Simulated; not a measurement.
# Vibrational modes of AlGaP₂

AlGaP₂ (space group P4̄m2, No. 115); a = 3.859 Å and c = 5.452 Å. Drawn are three of the zone-centre modes. The arrows give direction and relative size of each atom's displacement. Modes computed with PBEsol by linear response (a plane-wave cutoff of 420 eV and 10 × 10 × 6 k-points), at the computed lattice constants.

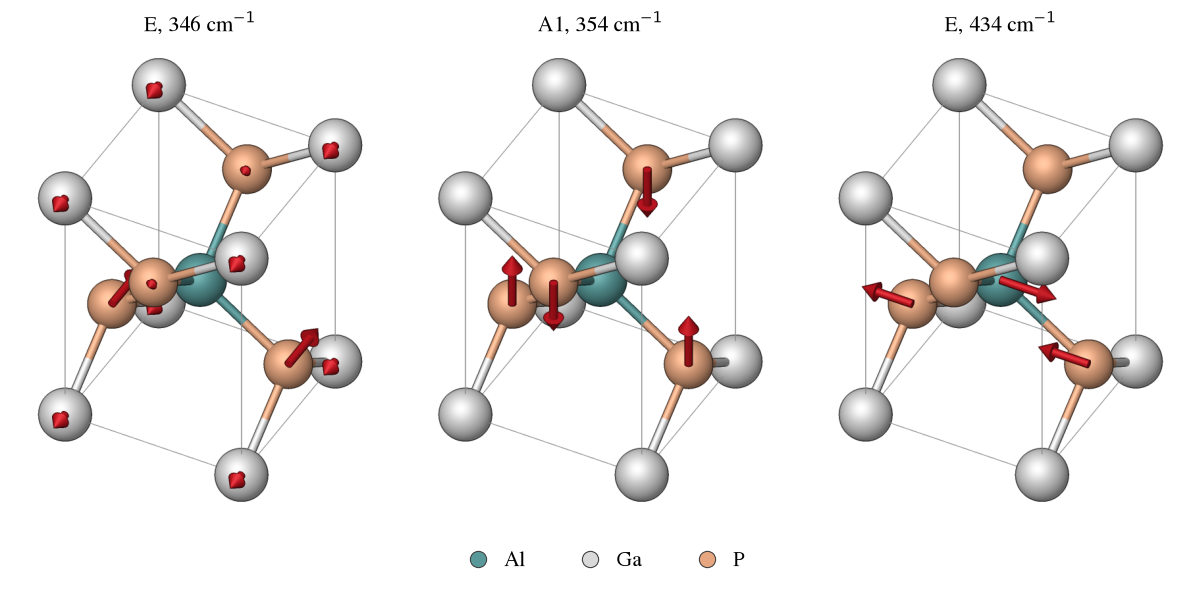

The E mode at 346 cm⁻¹ is twofold, so the motion can also point elsewhere; in it the Al atom stays at rest and the Ga atom and the P atoms move. The A1 mode at 354 cm⁻¹: only P atoms move. The E mode at 434 cm⁻¹ is twofold, so the motion can also point elsewhere; in it Al has 51 % of the kinetic energy.

The run says nothing on whether this crystal structure is the stable one.

Cost of the run (DFPT phonons, PBEsol, AlGaP2, 4 atoms, k-mesh 10×10×6, cutoff 420 eV): 78 s of wall time on 4 threads of Arm Neoverse N1, shared host.
